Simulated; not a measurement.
# ReS2 (P-1): a sound gap and some common mistakes, part 2 of 2

A sound LDA run on ReS2 (P-1) is set beside faulty ones.

DFT, LDA, plane waves, PAW.

So far. Step 2 (The sound run: LDA bands): The gap is indirect, with the least direct gap 0.004 eV higher.

## (5) Faulty input 3

input.yaml reads:

```yaml
crystal:
  lattice:
    - [11.9032973606, -0.0122245248, -0.0116623404]
    - [5.8345449259, 10.6005618134, 0.015936931]
    - [0.2130107744, 6.3258467598, 22.6885313686]
  atoms:
    - { symbol: Re, position: [0.18820557, 0.06572826, 0.24591645] }
    - { symbol: Re, position: [0.31348089, 0.43727747, 0.25336418] }
    - { symbol: Re, position: [0.76208566, 0.03885366, 0.2486674] }
    - { symbol: Re, position: [0.68651911, 0.56272253, 0.74663582] }
    - { symbol: Re, position: [0.81179443, 0.93427174, 0.75408355] }
    - { symbol: Re, position: [0.2603945, 0.53584692, 0.74939054] }
    - { symbol: Re, position: [0.7396055, 0.46415308, 0.25060946] }
    - { symbol: Re, position: [0.23791434, 0.96114634, 0.7513326] }
    - { symbol: S, position: [0.90889907, 0.71047418, 0.15732994] }
    - { symbol: S, position: [0.59948568, 0.78042134, 0.87170112] }
    - { symbol: S, position: [0.36981381, 0.7466061, 0.14445242] }
    - { symbol: S, position: [0.13900322, 0.72891192, 0.88570891] }
    - { symbol: S, position: [0.3593166, 0.76816673, 0.61495772] }
    - { symbol: S, position: [0.13192326, 0.75631768, 0.35485787] }
    - { symbol: S, position: [0.63018619, 0.2533939, 0.85554758] }
    - { symbol: S, position: [0.86807674, 0.24368232, 0.64514213] }
    - { symbol: S, position: [0.1011616, 0.2833301, 0.37104586] }
    - { symbol: S, position: [0.59280758, 0.79250524, 0.34195826] }
    - { symbol: S, position: [0.09110093, 0.28952582, 0.84267006] }
    - { symbol: S, position: [0.40719242, 0.20749476, 0.65804174] }
    - { symbol: S, position: [0.86099678, 0.27108808, 0.11429109] }
    - { symbol: S, position: [0.6406834, 0.23183327, 0.38504228] }
    - { symbol: S, position: [0.40051432, 0.21957866, 0.12829888] }
    - { symbol: S, position: [0.8988384, 0.7166699, 0.62895414] }
kpoints:
  mp_grid: { grid: [2, 2, 1] }
hamiltonian:
  xc: lda
scf:
  occupations: { method: fermi_dirac, width: 0.1 }
  n_extra_bands: 12
  max_iter: 50
output:
  eigenvalues: true
  forces: true
  stress: true
```

Run with:

```sh
dft run input.yaml --threads 3 --pin off --max-ram 92160MiB --backend cuda --events-out ev --progress --plain --runs-dir out --devices 1 --max-vram 13GiB
```

Numbers of over 12 decimals in the logs are rounded to 6 here.

The program printed:

```text
scf.n_extra_bands = 12 over 108 filled bands (N_el = 216.0): the run solves 120 bands
GPUs: using 1 of 1 available (devices: 1).
Engine: dft, x86_64-unknown-linux-gnu
Pseudopotentials: kind: paw
Pseudopotential: Re, paw, valence charge 15, recommended cutoff 420 eV (normal), Re.paw
Pseudopotential: S, paw, valence charge 6, recommended cutoff 420 eV (normal), S.paw
Functional definition: SPW92
  exchange = slater_x
  correlation = pw_c
concurrent solve slots: 2 of 3 are kept, ahead of what memory takes: no pass of the eigensolver takes more rounds on 2
device memory: the entry about to start is reckoned to put 8.2 GiB on a device that reports 57.8 GiB free (of which the cap on the GPU budget leaves the run 13.0 GiB)
GPU FFT provider: cuFFT
GPU libraries: cuBLAS 13.8.2, cuFFT 12.4.0, cuSOLVER 12.3.4
Crystal: 24 atoms, lattice volume = 2862.890 Å³
Basis set: ecut = 420 eV, 55935 PW (Γ)
Bands: 120, of which v1, the nominal top of the filled ones, is band 108 counted from 1 (107 counted from 0)
Symmetry: 2 space group operations
Space group: P-1 (ITA 2), of the structure as read, at distance tolerance 1.4e-4 Å
k-points: 4
Non-local potential: Re, projectors of the file, l = 0: 3, l = 1: 2, l = 2: 2, l = 3: 1
Non-local potential: S, projectors of the file, l = 0: 2, l = 1: 2, l = 2: 2
PAW form: soft (Blöchl's): semilocal exchange-correlation on the pseudo side does not see the compensation charge
PAW frozen core: Re, regenerated for the run's functional, and the local potential with it (the file was generated under x = pbe(κ = 0.804, μ = 0.219515), c = pbe(β = 0.066725))
PAW frozen core: S, regenerated for the run's functional, and the local potential with it (the file was generated under x = pbe(κ = 0.804, μ = 0.219515), c = pbe(β = 0.066725))
PAW one-centre angular grid: Re, 590 points (default); XC on 64 Gauss nodes
PAW one-centre angular grid: S, 110 points (default); XC on 64 Gauss nodes
Initial density: superposition of atomic densities (neutral atoms: chi_scale 0, normalization atom), corrected by the library's trained network
Initial wavefunctions: pseudopotential atomic-orbital guess
GPU buffer pool allocated for 1036800 grid points (all kernels)
GPU transforms: local potential and band sums: pruned to the plane-wave sphere, on 80×81×160
Functional: x = slater, c = lda
SCF iter   1: F=—  HF=-98632.158574 eV  |F-HF|=—  |Δ(HF+E_count)|=         —  Δρ=7.89e-2  dr2=8.63e2  ethr=1.77e-3  ⟨swp⟩=5.0  Hψ=1654  notcnv=0
preconditioner: auto → LDOS  [metal: Δε(μ)=0.005 eV  Ē_g=2.474 eV  σ=0.100 eV  W_gap=0.01  n_scr=278 (ndim 8)  ℏωp=8.6 eV  f_vac=0.460  D(μ)=120.25/eV (n_scr^D=1016)  β→1.0]
SCF iter   2: F=—  HF=-98659.057625 eV  |F-HF|=—  |Δ(HF+E_count)|=    2.69e1  Δρ=7.91e-2  dr2=7.33e2  ethr=1.77e-3  ⟨swp⟩=3.0  Hψ=1184  notcnv=0
SCF iter   3: F=—  HF=-98639.267407 eV  |F-HF|=—  |Δ(HF+E_count)|=    1.98e1  Δρ=5.52e-2  dr2=3.98e2  ethr=1.77e-3  ⟨swp⟩=2.0  Hψ=1024  notcnv=0
SCF iter   4: F=—  HF=-98627.474103 eV  |F-HF|=—  |Δ(HF+E_count)|=    1.18e1  Δρ=4.22e-2  dr2=2.23e2  ethr=1.77e-3  ⟨swp⟩=3.2  Hψ=1515  notcnv=0
SCF iter   5: F=—  HF=-98623.944636 eV  |F-HF|=—  |Δ(HF+E_count)|=    3.53e0  Δρ=2.65e-2  dr2=9.37e1  ethr=1.77e-3  ⟨swp⟩=2.0  Hψ=652  notcnv=0
SCF iter   6: F=—  HF=-98621.913638 eV  |F-HF|=—  |Δ(HF+E_count)|=    2.03e0  Δρ=2.01e-2  dr2=5.06e1  ethr=1.77e-3  ⟨swp⟩=2.0  Hψ=725  notcnv=0
SCF iter   7: F=—  HF=-98621.317430 eV  |F-HF|=—  |Δ(HF+E_count)|=   5.96e-1  Δρ=1.82e-2  dr2=3.17e1  ethr=1.77e-3  ⟨swp⟩=2.0  Hψ=636  notcnv=0
SCF iter   8: F=—  HF=-98627.305889 eV  |F-HF|=—  |Δ(HF+E_count)|=    5.99e0  Δρ=5.61e-2  dr2=4.37e2  ethr=1.77e-3  ⟨swp⟩=3.2  Hψ=1497  notcnv=0  recentre
SCF iter   9: F=—  HF=-98620.701759 eV  |F-HF|=—  |Δ(HF+E_count)|=    6.60e0  Δρ=6.42e-3  dr2=2.31e0  ethr=1.77e-3  ⟨swp⟩=3.0  Hψ=1554  notcnv=0
SCF iter  10: F=—  HF=-98620.646858 eV  |F-HF|=—  |Δ(HF+E_count)|=   5.49e-2  Δρ=4.56e-3  dr2=1.18e0  ethr=1.07e-3  ⟨swp⟩=3.2  Hψ=1050  notcnv=0
[...]
SCF iter  47: F=—  HF=-98620.599434 eV  |F-HF|=—  |Δ(HF+E_count)|=   1.80e-8  Δρ=9.79e-6  dr2=4.20e-6  ethr=1.93e-9  ⟨swp⟩=1.0  Hψ=480  notcnv=0
SCF iter  48: F=—  HF=-98620.599434 eV  |F-HF|=—  |Δ(HF+E_count)|=   2.59e-8  Δρ=9.11e-6  dr2=3.61e-6  ethr=1.93e-9  ⟨swp⟩=1.0  Hψ=976  notcnv=0
SCF iter  49: F=—  HF=-98620.599434 eV  |F-HF|=—  |Δ(HF+E_count)|=   2.93e-8  Δρ=8.16e-6  dr2=2.86e-6  ethr=1.67e-9  ⟨swp⟩=1.0  Hψ=976  notcnv=0
SCF iter  50: F=—  HF=-98620.599434 eV  |F-HF|=—  |Δ(HF+E_count)|=   3.36e-9  Δρ=5.28e-6  dr2=9.73e-7  ethr=1.32e-9  ⟨swp⟩=1.0  Hψ=981  notcnv=0
Error: did not converge after 50 iterations: dr2 = 9.73e-7 (threshold 1.00e-7), under the density mixer `msr1`, which `scf.mixing.algorithm: auto` chose by the deck's other keys (type `scf.mixing.algorithm: msr1` to keep it); the highest band holds charge, and too few bands can keep an SCF from converging: raise `scf.n_extra_bands` (try 132 bands in all); raise `scf.max_iter`, which need not help a stalled SCF, or ad [...]
```

It took 12 s on 1 × NVIDIA H100 80GB HBM3 (shared by 6 runs) with 3 threads of AMD EPYC 7R13 (Zen 3), shared host; peak memory 1.4 GiB.

What is wrong here?

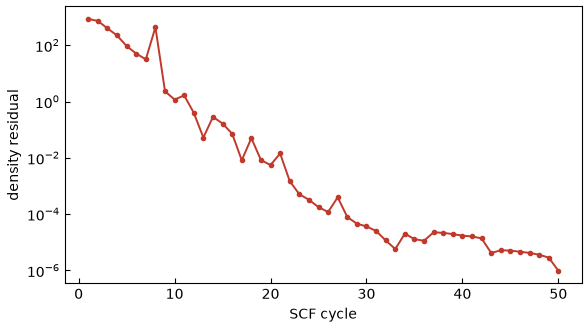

Residual by cycle in this run.

No converged result was reached; the numbers in the log don't describe the system.

After 50 cycles the residual stands at 9.7e-7, still falling. The cap of 50 cycles in the input ended the loop.

The program's message: “Error: did not converge after 50 iterations: dr2 = 9.73e-7 (threshold 1.00e-7), under the density mixer `msr1`, which `scf.mixing.algorithm: auto` chose by the deck's other keys (type `scf.mixing.algo …”

The fault: lattice typed in bohr. The numbers were read as ångström, so the cell is 1.89 times too long in every direction and the atoms are nearly free.

## (6) Faulty input 4

input.yaml reads:

```yaml
crystal:
  lattice:
    - [6.2989537799, -0.00646894, -0.0061714448]
    - [3.087508251, 5.6095758075, 0.0084334608]
    - [0.112720449, 3.3474939886, 12.0062539056]
  atoms:
    - { symbol: Re, position: [0.1875100997, 0.0651749851, 0.2459762644] }
    - { symbol: Re, position: [0.3124637612, 0.434739391, 0.2540115758] }
    - { symbol: Re, position: [0.761731171, 0.0364124181, 0.2487564653] }
    - { symbol: Re, position: [0.6875362388, 0.565260609, 0.7459884242] }
    - { symbol: Re, position: [0.8124899003, 0.9348250149, 0.7540237356] }
    - { symbol: Re, position: [0.2617566349, 0.5364951982, 0.7487693656] }
    - { symbol: Re, position: [0.7382433651, 0.4635048018, 0.2512306344] }
    - { symbol: Re, position: [0.238268829, 0.9635875819, 0.7512435347] }
    - { symbol: S, position: [0.9062849715, 0.7128833878, 0.1521538372] }
    - { symbol: S, position: [0.6014588571, 0.7791565756, 0.8796751717] }
    - { symbol: S, position: [0.3640402707, 0.7527491867, 0.1385837188] }
    - { symbol: S, position: [0.1446811686, 0.7217048739, 0.8943923913] }
    - { symbol: S, position: [0.3553470861, 0.7783724024, 0.6056207948] }
    - { symbol: S, position: [0.135933882, 0.7471647778, 0.3614074152] }
    - { symbol: S, position: [0.6359597293, 0.2472508133, 0.8614162812] }
    - { symbol: S, position: [0.864066118, 0.2528352222, 0.6385925848] }
    - { symbol: S, position: [0.101423838, 0.2790806017, 0.3796591661] }
    - { symbol: S, position: [0.5936918728, 0.787028944, 0.3478334048] }
    - { symbol: S, position: [0.0937150285, 0.2871166122, 0.8478461628] }
    - { symbol: S, position: [0.4063081272, 0.212971056, 0.6521665952] }
    - { symbol: S, position: [0.8553188314, 0.2782951261, 0.1056076087] }
    - { symbol: S, position: [0.6446529139, 0.2216275976, 0.3943792052] }
    - { symbol: S, position: [0.3985411429, 0.2208434244, 0.1203248283] }
    - { symbol: S, position: [0.898576162, 0.7209193983, 0.6203408339] }
kpoints:
  mp_grid: { grid: [4, 4, 2] }
  band_path:
    path:
      - [0.0, 0.0, 0.0]
      - [0.5, 0.0, 0.0]
      - [0.0, 0.0, -0.5]
      - [0.0, 0.5, 0.5]
      - [0.5, 0.5, 0.0]
      - [0.0, 0.5, 0.0]
      - [0.5, 0.5, 0.5]
      - [0.5, 0.0, -0.5]
      - [0.0, 0.25, -0.5]
    npoints: 1
hamiltonian:
  xc: lda
scf:
  occupations: { method: fermi_dirac, width: 0.05 }
  n_extra_bands: 12
  max_iter: 60
output:
  eigenvalues: true
  forces: true
  stress: true
  write_density: true
  write_potential: true
  elf: true
  volumetric_format: npy
total_charge: 2
```

The program printed:

```text
[...]
GPUs: using 1 of 1 available (devices: 1).
[...]
GPU FFT provider: cuFFT
GPU libraries: cuBLAS 13.8.2, cuFFT 12.4.0, cuSOLVER 12.3.4
Crystal: 24 atoms, lattice volume = 424.237 Å³
Basis set: ecut = 420 eV, 8317 PW (Γ)
Bands: 119, of which v1, the nominal top of the filled ones, is band 107 counted from 1 (106 counted from 0)
Symmetry: 2 space group operations
[...]
k-points: 20 of 32
[...]
GPU buffer pool allocated for 182250 grid points (all kernels)
[...]
SCF iter   1: F=—  HF=-98814.496020 eV  |F-HF|=—  |Δ(HF+E_count)|=         —  Δρ=4.48e-2  dr2=2.53e1  ethr=1.77e-3  ⟨swp⟩=7.1  Hψ=10385  notcnv=0
[...]
SCF iter  11: F=-98810.936556 eV  HF=-98810.936556 eV  |F-HF|=8.18e-9  |Δ(HF+E_count)|=   2.20e-8  Δρ=1.08e-6  dr2=9.45e-9  ethr=4.67e-11  ⟨swp⟩=18.6  Hψ=25982  notcnv=0
SCF 1 converged in 11 iterations: F = -98810.936556 eV  dr2 = 9.45e-9
[...]
SCF converged after 11 iterations
Free energy (F): -98810.936556 eV
[...]
Internal energy: -98810.828608 eV  (E = F + TS)
E sigma→0 (E₀):  -98810.882582 eV
Entropy (-TS):   -0.107948 eV (-4.498 meV/atom)
Fermi energy:    10.615044 eV
[...]
--- Forces (eV/Å), atoms counted from 1 ---
  atom   1  Re    -0.05217942     0.04458032     0.00360982
  atom   2  Re     0.05222985    -0.04440515    -0.00397901
  atom   3  Re    -0.21589063    -0.03044442    -0.04722008
  atom   4  Re    -0.05222985     0.04440515     0.00397901
  atom   5  Re     0.05217942    -0.04458032    -0.00360982
  atom   6  Re    -0.21573656    -0.03035640    -0.04677523
  atom   7  Re     0.21573656     0.03035640     0.04677523
  atom   8  Re     0.21589063     0.03044442     0.04722008
[...]
atom  21  S      0.04197702    -0.13790714    -0.09827810
  atom  22  S     -0.04204277     0.13761164     0.09851028
  atom  23  S     -0.02581320     0.08126510    -0.06617754
  atom  24  S     -0.02613929     0.08141953    -0.06679572
  max |Σ_I F_I| component: 5.90e-17 eV/Å
--- Stress (GPa, compression-positive) ---
        0.155762      -0.315468      -0.147939
       -0.315468       1.489300       0.235902
       -0.147939       0.235902      -0.547270
  P = ⅓ Tr σ = 0.3659 GPa (3.659 kbar)
--- Band table (eV; the first three rows and the last of 20) ---
  k-point 0: bands = [... 103 lower, 10.3966, 10.5007, 10.5322, 10.6078, 10.8653, 12.0902, 12.3024, 12.7684, ... 8 higher]
  k-point 1: bands = [... 103 lower, 10.3786, 10.4620, 10.4620, 10.8014, 10.8015, 12.1958, 12.1958, 12.7930, ... 8 higher]
  k-point 2: bands = [... 103 lower, 10.3880, 10.5074, 10.5583, 10.5587, 10.7703, 12.3291, 12.3938, 12.7567, ... 8 higher]
  k-point 19: bands = [... 103 lower, 10.2100, 10.2864, 10.2865, 10.3952, 10.3952, 12.3858, 12.3858, 12.5456, ... 8 higher]
```

Run time: 13 s. Hardware: 1 × NVIDIA H100 80GB HBM3 (shared by 6 runs) with 3 threads; peak memory 1.3 GiB; 20 s of CPU time.

It printed:

| Item | Value |
| --- | --- |
| Fermi energy | 10.62 eV |
| pressure | 0.3659 GPa |
| gap | -0.4061 eV |
| least direct gap | 3.30e-5 eV |

Q: What is the fault?

The run ended normally, though the input holds a fault or crude settings.

The fault: a charged cell. The added or removed charge fills or empties states, and the cell is no longer the neutral crystal; it is another system. The gap by band count reads -0.41 eV (the bands overlap) against 1.21 eV.

## (7) Summary of results

* sound run: gap 1.21 eV
* cutoff far too low: converged, gap 0.65 eV
* too few SCF iterations: not converged
* lattice typed in bohr: not converged
* a charged cell: converged, gap -0.41 eV

2 of the 4 faulty inputs ran to the end and printed a gap: a normal exit is no proof of a sound input, and warnings, forces and pressure in the log are worth a look.

[Paths, hosts, dates, memory and timing lines, banners, echoed tables and standing remarks are left out of the program output.]

[Logs are printed without paths, hosts, clocks, repeated set-up lines and the standing remarks that a program may print on its own settings, such as how far it seeks lower states.]

[Runs of the session that timed out or met a known fault of the program may be left out.]

[Cells called generated may have been cut or substituted from an entry of the Crystallography Open Database or the Materials Project.]

[Hosts, paths, dates, database ids (printed as entryN), source tags and the programs' standing remarks are cut or masked in the printed files.]
